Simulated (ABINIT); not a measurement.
# Quasiparticle gap of NaCoO2 (P6_3/mmc) in ABINIT, part 2 of 3

Wanted: ground state, empty states, screening and self-energy for NaCoO2 (P6_3/mmc).

ABINIT 10.8.3; LDA and many-body steps on it, plane waves. Known limits of the many-body steps: not at the basis limit; no spin polarisation; d states lean on the start; coarse k mesh.

So far. Step 2 (Ground state): The gap is indirect, with the least direct gap 0.009 eV higher.

## Step 3: Bands along the symmetry lines

Level of this step: DFT, LDA, plane waves, norm-conserving pseudopotentials (ABINIT).

Levels along a band path, at the cheap level, show where the edges lie and whether the meshes to come will hold them.

Contents of run.abi:

```
acell 3*1.0 Angstrom
rprim 
  2.877190663968 0.000000000007 0.000000000000
  -1.438595331990 2.491720206524 0.000000000000
  0.000000000000 0.000000000000 10.389859300000
ntypat 3
znucl 11 27 8
natom 8
typat 1 1 2 2 3 3 3 3
xred 
  0.666666666667 0.333333333333 0.250000000000
  0.333333333333 0.666666666667 0.750000000000
  -0.000000000000 -0.000000000000 0.500000000000
  -0.000000000000 -0.000000000000 0.000000000000
  0.333333333333 0.666666666667 0.404821040000
  0.666666666667 0.333333333333 0.595178960000
  0.666666666667 0.333333333333 0.904821040000
  0.333333333333 0.666666666667 0.095178960000
pp_dirpath "pseudos"
pseudos "Na.upf, Co.upf, O.upf"
ecut 42
iscf -2
irdden 1
kptopt 0
nkpt 39
kpt 
  0.00000000 0.00000000 0.00000000
  0.12500000 0.00000000 0.00000000
  0.25000000 0.00000000 0.00000000
  0.37500000 0.00000000 0.00000000
  0.50000000 0.00000000 0.00000000
  0.45833333 0.08333333 0.00000000
  0.41666666 0.16666666 0.00000000
  0.37500000 0.25000000 0.00000000
  0.33333333 0.33333333 0.00000000
  0.25000000 0.25000000 0.00000000
  0.16666666 0.16666666 0.00000000
  0.08333333 0.08333333 0.00000000
  0.00000000 0.00000000 0.00000000
  0.00000000 0.00000000 0.12500000
  0.00000000 0.00000000 0.25000000
  0.00000000 0.00000000 0.37500000
  0.00000000 0.00000000 0.50000000
  0.12500000 0.00000000 0.50000000
  0.25000000 0.00000000 0.50000000
  0.37500000 0.00000000 0.50000000
  0.50000000 0.00000000 0.50000000
  0.45833333 0.08333333 0.50000000
  0.41666666 0.16666666 0.50000000
  0.37500000 0.25000000 0.50000000
  0.33333333 0.33333333 0.50000000
  0.25000000 0.25000000 0.50000000
  0.16666666 0.16666666 0.50000000
  0.08333333 0.08333333 0.50000000
  0.00000000 0.00000000 0.50000000
  0.50000000 0.00000000 0.50000000
  0.50000000 0.00000000 0.37500000
  0.50000000 0.00000000 0.25000000
  0.50000000 0.00000000 0.12500000
  0.50000000 -0.00000000 0.00000000
  0.33333333 0.33333333 0.50000000
  0.33333333 0.33333333 0.37500000
  0.33333333 0.33333333 0.25000000
  0.33333333 0.33333333 0.12500000
  0.33333333 0.33333333 0.00000000
istwfk *1
nband 45
nbdbuf 2
tolwfr 1e-08
nstep 40
prtwf 0
prtvol 0
indata_prefix "in"
outdata_prefix "out"
tmpdata_prefix "tmp"
```

Started as:

```
$ OMP_NUM_THREADS=1 mpirun -n 4 abinit run.abi > log
```

Numbers of over 12 decimals in the logs are rounded to 6 here.

The log of the run:

```text
.Version 10.8.3 of ABINIT. v10.8.2 released Aug 2026.

 Symmetries : space group P6_3/m m c (#194); Bravais hP (primitive hexag.)
[... echo of the input left out ...]
== DATASET  1 ==================================================================
-   mpi_nproc: 4, omp_nthreads: 1 (-1 if OMP is not activated)

--- !DatasetInfo
iteration_state: {dtset: 1, }
dimensions: {natom: 8, nkpt: 39, mband: 45, nsppol: 1, nspinor: 1, nspden: 1, mpw: 6582, }
cutoff_energies: {ecut:  42.0, pawecutdg:  -1.0, }
electrons: {nelect:   7.60000000E+01, charge:   0.00000000E+00, occopt:   1.00000000E+00, tsmear:   1.00000000E-02, }

 Real(R)+Recip(G) space primitive vectors, cartesian coordinates (Bohr,Bohr^-1):
 R(1)=  5.4371024  0.0000000  0.0000000  G(1)=  0.1839215  0.1061871  0.0000000
 R(2)= -2.7185512  4.7086688  0.0000000  G(2)=  0.0000000  0.2123743  0.0000000
 R(3)=  0.0000000  0.0000000 19.6339886  G(3)=  0.0000000  0.0000000  0.0509321
 Unit cell volume ucvol=  5.0265984E+02 bohr^3
 Angles (23,13,12)=  9.00000000E+01  9.00000000E+01  1.20000000E+02 degrees

 getcut: wavevector=  0.0000  0.0000  0.0000  ngfft=  32  32 120
         ecut(hartree)=     42.000   => boxcut(ratio)=   2.01740

--- Pseudopotential description ------------------------------------------------
- Na Generated using ONCVPSP code by D. R. Hamann
- 11.00000   9.00000  180309                  znucl, zion, pspdat
12 -1012 1 -1 1968                            pspcod,pspxc,lmax,lloc,mmax
     nproj     2     2     0
  pspatm : epsatm=    9.37365322
         --- l  ekb(1:nproj) -->
             0    2.664741   -0.674314
             1   -6.796556   -2.419774
 pspatm: atomic psp has been read  and splines computed

- Co Generated using ONCVPSP code by D. R. Hamann
- 27.00000  17.00000  201201                  znucl, zion, pspdat
12 -1012 2 -1 1372                            pspcod,pspxc,lmax,lloc,mmax
     nproj     2     2     2
  pspatm : epsatm=   18.92249474
         --- l  ekb(1:nproj) -->
             0    6.305136   -0.616846
[...]
pspatm: atomic psp has been read  and splines computed

- O Generated using ONCVPSP code by D. R. Hamann
-  8.00000   6.00000  201201                  znucl, zion, pspdat
12 -1012 2 -1 926                             pspcod,pspxc,lmax,lloc,mmax
     nproj     2     2     1
  pspatm : epsatm=    6.27558587
         --- l  ekb(1:nproj) -->
[...]
2   -1.033686
 pspatm: atomic psp has been read  and splines computed

--------------------------------------------------------------------------------

================================================================================
 prteigrs : about to open file out_EIG
 Non-SCF case, kpt    1 (  0.00000  0.00000  0.00000), residuals and eigenvalues=
  6.08E-09  2.39E-09  1.35E-09  2.01E-09  1.72E-09  3.55E-09  4.34E-09  3.06E-09
[...]
2.3110E-01  2.3110E-01  2.7956E-01  2.7956E-01  2.8528E-01  2.8528E-01
[...]
--- !ResultsGS
iteration_state: {dtset: 1, }
comment   : Summary of ground state results
lattice_vectors:
- [  5.4371024,   0.0000000,   0.0000000, ]
- [ -2.7185512,   4.7086688,   0.0000000, ]
- [  0.0000000,   0.0000000,  19.6339886, ]
lattice_lengths: [   5.43710,    5.43710,   19.63399, ]
lattice_angles: [ 90.000,  90.000, 120.000, ] # degrees, (23, 13, 12)
lattice_volume:   5.0265984E+02
convergence: {deltae:  0.000E+00, res2:  0.000E+00, residm:  9.995E-09, diffor:  0.000E+00, }
etotal    :  -4.63006970E+02
entropy   :   0.00000000E+00
fermie    :   2.39808820E-01
cartesian_stress_tensor: null
pressure_GPa: null
xred      :
- [  6.6667E-01,   3.3333E-01,   2.5000E-01, Na]
- [  3.3333E-01,   6.6667E-01,   7.5000E-01, Na]
- [  1.8504E-17,   1.8504E-17,   5.0000E-01, Co]
- [  1.8504E-17,   1.8504E-17,   8.3267E-17, Co]
- [  3.3333E-01,   6.6667E-01,   4.0482E-01,  O]
- [  6.6667E-01,   3.3333E-01,   5.9518E-01,  O]
- [  6.6667E-01,   3.3333E-01,   9.0482E-01,  O]
- [  3.3333E-01,   6.6667E-01,   9.5179E-02,  O]
cartesian_forces: null
force_length_stats: {min: null, max: null, mean: null, }

 Integrated electronic density in atomic spheres:
 ------------------------------------------------
 Atom  Sphere_radius  Integrated_density
[...]
================================================================================

 ----iterations are completed or convergence reached----

 Mean square residual over all n,k,spin=   46.939E-10; max=  99.954E-10
 reduced coordinates (array xred) for    8 atoms
[...]
0.666666666667      0.333333333333      0.904821040000
       0.333333333333      0.666666666667      0.095178960000

 cartesian coordinates (angstrom) at end:
    1      1.438595     0.830573     2.597465
    2     -4e-12     1.661147     7.792394
    3      0.000000     0.000000     5.194930
[...]
7      1.438595     0.830573     9.400963
    8     -4e-12     1.661147     0.988896
 length scales=  1.889726125908  1.889726125908  1.889726125908 bohr
              =  1.000000000000  1.000000000000  1.000000000000 angstroms
 prteigrs : about to open file out_EIG
 Eigenvalues (hartree) for nkpt=  39  k points:
 kpt#   1, nband= 45, wtk=  1.00000, kpt=  0.0000  0.0000  0.0000 (reduced coord)
[...]
kpt#   2, nband= 45, wtk=  1.00000, kpt=  0.1250  0.0000  0.0000 (reduced coord)
[...]
kpt#   3, nband= 45, wtk=  1.00000, kpt=  0.2500  0.0000  0.0000 (reduced coord)
[...]
kpt#  38, nband= 45, wtk=  1.00000, kpt=  0.3333  0.3333  0.1250 (reduced coord)
[...]
0.28507    0.28507    0.50531    0.51165    0.64157
 kpt#  39, nband= 45, wtk=  1.00000, kpt=  0.3333  0.3333  0.0000 (reduced coord)
[...]
0.01532    0.01705    0.07241    0.07241    0.07820    0.08157    0.08604    0.08604
   0.20464    0.20555    0.22782    0.22782    0.23110    0.23110    0.27956    0.27956
   0.28528    0.28528    0.50507    0.51194    0.64153

== END DATASET(S) ==============================================================
================================================================================

 -outvars: echo values of variables after computation  --------
            nband          45
             nkpt          39
          spgroup         194
 [... the other variables as echoed above ...]

 Calculation completed.
```

Wall time 45 s (4 MPI ranks of Intel Xeon 6975P-C (Granite Rapids), shared host); peak memory 0.51 GiB; 3 min of CPU time.

This step gave:

```
gap                        : 0.6044 eV
k of the valence top       : 0.0833, 0.0833, 0
k of the conduction bottom : 0.25, 0, 0
least direct gap           : 0.6509 eV
```

The gap is 0.604 eV, −0.059 eV from the run before at this level.

The electronic bands at the labelled points (eV, zero at the top of the highest filled band):

```
    point  band 35  band 36  band 37  band 38  band 39  band 40  band 41  band 42
        Γ    -1.23    -1.23    -0.29    -0.08     1.73     1.73     1.76     1.76
        M    -0.63    -0.63    -0.35    -0.32     1.19     1.42     1.63     1.65
        K    -0.33    -0.33    -0.24    -0.24     1.07     1.07     1.23     1.23
        Γ    -1.23    -1.23    -0.29    -0.08     1.73     1.73     1.76     1.76
        A    -1.23    -1.23    -0.16    -0.16     1.75     1.75     1.75     1.75
        L    -0.63    -0.63    -0.34    -0.34     1.30     1.30     1.64     1.64
        H    -0.33    -0.33    -0.25    -0.25     1.15     1.15     1.15     1.15
        A    -1.23    -1.23    -0.16    -0.16     1.75     1.75     1.75     1.75
jump to L    -0.63    -0.63    -0.34    -0.34     1.30     1.30     1.64     1.64
        M    -0.63    -0.63    -0.35    -0.32     1.19     1.42     1.63     1.65
jump to H    -0.33    -0.33    -0.25    -0.25     1.15     1.15     1.15     1.15
        K    -0.33    -0.33    -0.24    -0.24     1.07     1.07     1.23     1.23
```

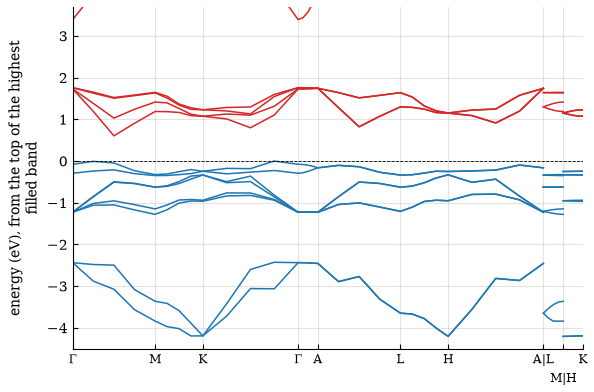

Electronic bands along the path; lines of filled and empty bands in two colours.

## Step 4: Empty states on the mesh, 3×3×1 mesh, 227 bands

The sums over transitions need many empty states on a uniform mesh; this step solves for them.

Contents of run.abi:

```
acell 3*1.0 Angstrom
rprim 
  2.877190663968 0.000000000007 0.000000000000
  -1.438595331990 2.491720206524 0.000000000000
  0.000000000000 0.000000000000 10.389859300000
ntypat 3
znucl 11 27 8
natom 8
typat 1 1 2 2 3 3 3 3
xred 
  0.666666666667 0.333333333333 0.250000000000
  0.333333333333 0.666666666667 0.750000000000
  -0.000000000000 -0.000000000000 0.500000000000
  -0.000000000000 -0.000000000000 0.000000000000
  0.333333333333 0.666666666667 0.404821040000
  0.666666666667 0.333333333333 0.595178960000
  0.666666666667 0.333333333333 0.904821040000
  0.333333333333 0.666666666667 0.095178960000
pp_dirpath "pseudos"
pseudos "Na.upf, Co.upf, O.upf"
ecut 42
ngkpt 3 3 1
nshiftk 1
shiftk 0 0 0
kptopt 1
chksymbreak 0
iscf -2
irdden 1
istwfk *1
nband 227
nbdbuf 20
tolwfr 1e-09
nstep 60
prtvol 0
indata_prefix "in"
outdata_prefix "out"
tmpdata_prefix "tmp"
```

Started as:

```
$ OMP_NUM_THREADS=1 mpirun -n 3 abinit run.abi > log
```

The log of the run:

```text
.Version 10.8.3 of ABINIT. v10.8.2 released Aug 2026.

 Symmetries : space group P6_3/m m c (#194); Bravais hP (primitive hexag.)
[... echo of the input left out ...]
== DATASET  1 ==================================================================
-   mpi_nproc: 3, omp_nthreads: 1 (-1 if OMP is not activated)

--- !DatasetInfo
iteration_state: {dtset: 1, }
dimensions: {natom: 8, nkpt: 3, mband: 227, nsppol: 1, nspinor: 1, nspden: 1, mpw: 6582, }
cutoff_energies: {ecut:  42.0, pawecutdg:  -1.0, }
electrons: {nelect:   7.60000000E+01, charge:   0.00000000E+00, occopt:   1.00000000E+00, tsmear:   1.00000000E-02, }

 Real(R)+Recip(G) space primitive vectors, cartesian coordinates (Bohr,Bohr^-1):
 R(1)=  5.4371024  0.0000000  0.0000000  G(1)=  0.1839215  0.1061871  0.0000000
 R(2)= -2.7185512  4.7086688  0.0000000  G(2)=  0.0000000  0.2123743  0.0000000
 R(3)=  0.0000000  0.0000000 19.6339886  G(3)=  0.0000000  0.0000000  0.0509321
 Unit cell volume ucvol=  5.0265984E+02 bohr^3
 Angles (23,13,12)=  9.00000000E+01  9.00000000E+01  1.20000000E+02 degrees

 getcut: wavevector=  0.0000  0.0000  0.0000  ngfft=  32  32 120
         ecut(hartree)=     42.000   => boxcut(ratio)=   2.01740

--- Pseudopotential description ------------------------------------------------
- Na Generated using ONCVPSP code by D. R. Hamann
- 11.00000   9.00000  180309                  znucl, zion, pspdat
12 -1012 1 -1 1968                            pspcod,pspxc,lmax,lloc,mmax
     nproj     2     2     0
  pspatm : epsatm=    9.37365322
         --- l  ekb(1:nproj) -->
             0    2.664741   -0.674314
             1   -6.796556   -2.419774
 pspatm: atomic psp has been read  and splines computed

- Co Generated using ONCVPSP code by D. R. Hamann
- 27.00000  17.00000  201201                  znucl, zion, pspdat
12 -1012 2 -1 1372                            pspcod,pspxc,lmax,lloc,mmax
     nproj     2     2     2
  pspatm : epsatm=   18.92249474
         --- l  ekb(1:nproj) -->
             0    6.305136   -0.616846
[...]
pspatm: atomic psp has been read  and splines computed

- O Generated using ONCVPSP code by D. R. Hamann
-  8.00000   6.00000  201201                  znucl, zion, pspdat
12 -1012 2 -1 926                             pspcod,pspxc,lmax,lloc,mmax
     nproj     2     2     1
  pspatm : epsatm=    6.27558587
         --- l  ekb(1:nproj) -->
[...]
2   -1.033686
 pspatm: atomic psp has been read  and splines computed

--------------------------------------------------------------------------------

================================================================================
 prteigrs : about to open file out_EIG
 Non-SCF case, kpt    1 (  0.00000  0.00000  0.00000), residuals and eigenvalues=
  8.23E-10  1.29E-10  2.04E-10  6.25E-10  1.45E-10  1.42E-10  9.13E-11  1.16E-10
  8.35E-11  9.99E-11  6.18E-10  6.57E-10  6.25E-10  7.43E-10  1.38E-10  5.03E-10
  8.34E-11  1.00E-10  8.08E-11  1.44E-10  2.94E-10  3.95E-10  5.05E-10  8.12E-10
[...]
-3.2304E+00 -3.2304E+00 -1.8964E+00 -1.8964E+00 -1.8964E+00 -1.8964E+00
 -1.8933E+00 -1.8933E+00 -1.6299E+00 -1.6299E+00 -6.2486E-01 -6.2342E-01
 -6.1586E-01 -6.1586E-01 -6.1586E-01 -6.1586E-01 -4.9237E-01 -4.8193E-01
[...]
3.5176E+00  3.5176E+00  3.5286E+00  3.5551E+00  3.5686E+00  3.5686E+00
  3.6077E+00  3.6077E+00  3.6204E+00  3.6205E+00  3.6261E+00  3.6262E+00
  3.6531E+00  3.6545E+00  3.6549E+00  3.6551E+00  3.6572E+00
 prteigrs : prtvol=0 or 1, do not print more k-points.

--- !ResultsGS
iteration_state: {dtset: 1, }
comment   : Summary of ground state results
lattice_vectors:
- [  5.4371024,   0.0000000,   0.0000000, ]
- [ -2.7185512,   4.7086688,   0.0000000, ]
- [  0.0000000,   0.0000000,  19.6339886, ]
lattice_lengths: [   5.43710,    5.43710,   19.63399, ]
lattice_angles: [ 90.000,  90.000, 120.000, ] # degrees, (23, 13, 12)
lattice_volume:   5.0265984E+02
convergence: {deltae:  0.000E+00, res2:  0.000E+00, residm:  9.781E-10, diffor:  0.000E+00, }
etotal    :  -4.63006970E+02
entropy   :   0.00000000E+00
fermie    :   2.39808820E-01
cartesian_stress_tensor: null
pressure_GPa: null
xred      :
- [  6.6667E-01,   3.3333E-01,   2.5000E-01, Na]
- [  3.3333E-01,   6.6667E-01,   7.5000E-01, Na]
- [  1.8504E-17,   1.8504E-17,   5.0000E-01, Co]
- [  1.8504E-17,   1.8504E-17,   8.3267E-17, Co]
- [  3.3333E-01,   6.6667E-01,   4.0482E-01,  O]
- [  6.6667E-01,   3.3333E-01,   5.9518E-01,  O]
- [  6.6667E-01,   3.3333E-01,   9.0482E-01,  O]
- [  3.3333E-01,   6.6667E-01,   9.5179E-02,  O]
cartesian_forces: null
force_length_stats: {min: null, max: null, mean: null, }

 Integrated electronic density in atomic spheres:
 ------------------------------------------------
 Atom  Sphere_radius  Integrated_density
[...]
================================================================================

 ----iterations are completed or convergence reached----

 Mean square residual over all n,k,spin=   40.066E-11; max=  97.809E-11
 reduced coordinates (array xred) for    8 atoms
[...]
0.333333333333      0.666666666667      0.095178960000

 cartesian coordinates (angstrom) at end:
    1      1.438595     0.830573     2.597465
    2     -4e-12     1.661147     7.792394
    3      0.000000     0.000000     5.194930
[...]
7      1.438595     0.830573     9.400963
    8     -4e-12     1.661147     0.988896
 length scales=  1.889726125908  1.889726125908  1.889726125908 bohr
              =  1.000000000000  1.000000000000  1.000000000000 angstroms
 prteigrs : about to open file out_EIG
 Eigenvalues (hartree) for nkpt=   3  k points:
 kpt#   1, nband=227, wtk=  0.11111, kpt=  0.0000  0.0000  0.0000 (reduced coord)
[...]
3.46746    3.51733    3.51758    3.51758    3.52861    3.55513    3.56860    3.56860
   3.60771    3.60773    3.62039    3.62046    3.62613    3.62617    3.65308    3.65446
   3.65488    3.65510    3.65718
 prteigrs : prtvol=0 or 1, do not print more k-points.

== END DATASET(S) ==============================================================
================================================================================

 -outvars: echo values of variables after computation  --------
            nband         227
             nkpt           3
          spgroup         194
 [... the other variables as echoed above ...]

 Calculation completed.
```

The job ended after 55 s (3 MPI ranks; peak memory 0.38 GiB; 2.7 min of CPU time).

This step gave:

```
gap                                                           : 0.8289 eV
k of the valence top                                          : 0, 0, 0
k of the conduction bottom                                    : 0.3333, 0, 0
least direct gap                                              : 0.9219 eV
k points computed                                             : 3
lowest point of the top converged band, above the valence top : 87.2661 eV
```

On this mesh the gap is 0.829 eV. The earlier step found 0.663 eV, so this mesh misses an edge.

(Part 2 of 3 ends here.)

[Paths, hosts, dates, memory and timing lines, banners, echoed tables and standing remarks are left out of the program output.]

[Logs are printed without paths, hosts, clocks, repeated set-up lines and the standing remarks that a program may print on its own settings, such as how far it seeks lower states.]

[Runs of the session that timed out or met a known fault of the program may be left out.]

[Hosts, paths, dates, database ids (printed as entryN), source tags and the programs' standing remarks are cut or masked in the printed files.]

[G0W0 gaps are taken among the corrected bands and points alone; a level outside them can change the order at an edge.]

[Where the unnamed code stands beside ABINIT at settings called matched, ABINIT's density can come from a denser mesh and the files from another edition; pairs whose starting gaps differed by over 0.03 eV were left out, so agreement reads better than it is.]
